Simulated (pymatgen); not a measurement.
# ZnCd₃S₄: X-ray and neutron lines compared

ZnCd₃S₄ in the cubic space group P4̄3m, a = 5.760 Å (computed by DFT). The two patterns below are simulations from the same structure, for Co Kα radiation (1.7903 Å) and neutrons of 1.622 Å (without magnetic scattering). The axis d doesn’t depend on the wavelength, so lines of the same planes stand at the same place.

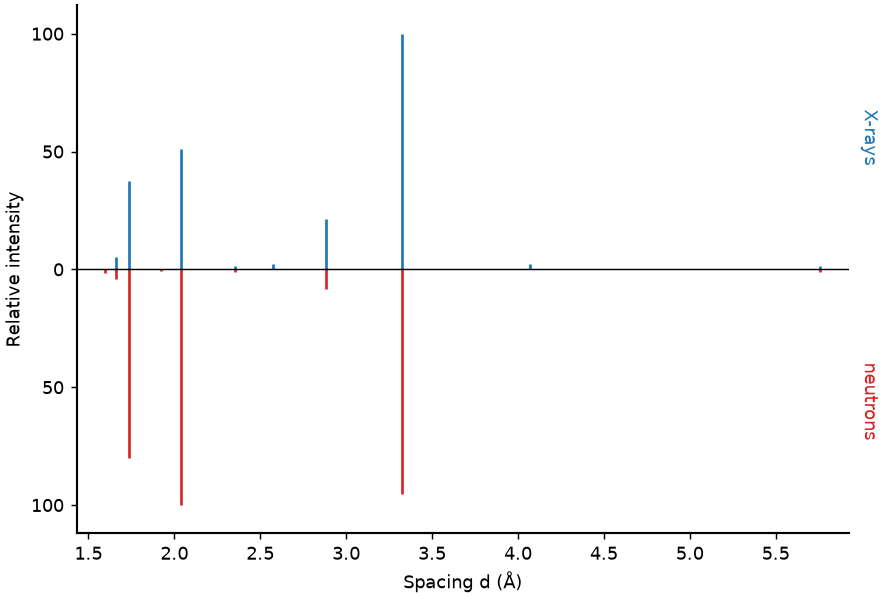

In the range that both cover, (111) (d = 3.325 Å) is the strongest line with X-rays and (220) (d = 2.036 Å) with neutrons. (220) goes from 51 % with X-rays to 100 % with neutrons. X-rays scatter from electrons, so Cd with 48 of them outweighs S with 16, and the atoms' scattering falls off towards small d. Neutrons scatter from nuclei, without such a fall-off, and with scattering lengths that have nothing to do with the number of electrons: 4.9 fm for Cd, 5.7 fm for Zn and 2.8 fm for S. The X-ray pattern was computed with B factors of 0.7 to 1.1 Å², the neutron pattern with B factors of 0.4 to 0.5 Å². Both patterns are scaled to their strongest line in the range shown; lines under about 1 % are missing. Whether ZnCd₃S₄ takes this structure at room conditions isn't tested here.

Wall times of the underlying runs (pymatgen, ZnCd3S4), all on 1 thread of Arm Neoverse N1, overloaded host:

| run | wall time |
| --- | --- |
| X-ray powder pattern | 11 s |
| neutron powder pattern | 10 s |
